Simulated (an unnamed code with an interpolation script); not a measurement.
# Density of states of CdSe: r²SCAN and G₀W₀

Cadmoselite (CdSe) (space group P6₃mc, No. 186); a = 4.300 Å and c = 7.020 Å. r²SCAN levels and G₀W₀ quasiparticle levels, both computed with an electronic-structure code and interpolated to a dense mesh through Wannier functions; each level is drawn as a Gaussian (σ = 0.27 eV), and only the bands next to the gap are shown, the empty ones as far up as the interpolation can be trusted.

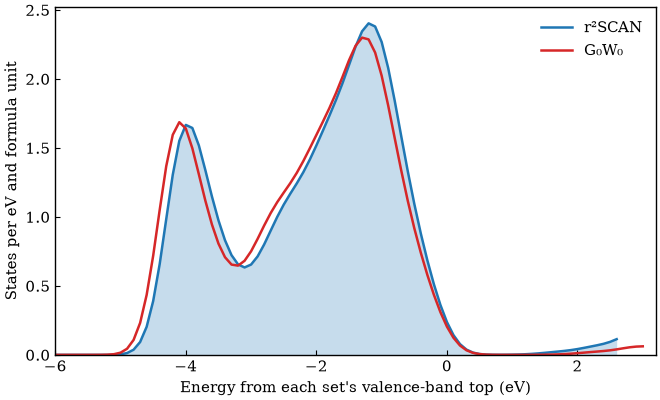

The quasiparticle correction widens the gap from 1.17 to 1.71 eV. The filled bands in the plot are 4.42 eV wide in r²SCAN and 4.53 eV in G₀W₀. With larger bases and denser meshes the G₀W₀ gap would still shift a little. It also depends on the r²SCAN levels that it starts from.

Measured cost of this study's runs, whether or not they are used above (r2SCAN, CdSe, 4 atoms, k-mesh 6×6×4, cutoff 500 eV), all on 1 × NVIDIA GB200 (shared by up to 2 runs) with 16 threads of Arm Neoverse V2, shared host:

| run | empty bands | screening cutoff | frequencies | wall time |
| --- | --- | --- | --- | --- |
| SCF and Wannier overlaps | – | – | – | 17 s |
| G0W0 | 516 | 160 eV | contour deformation | 44 s |
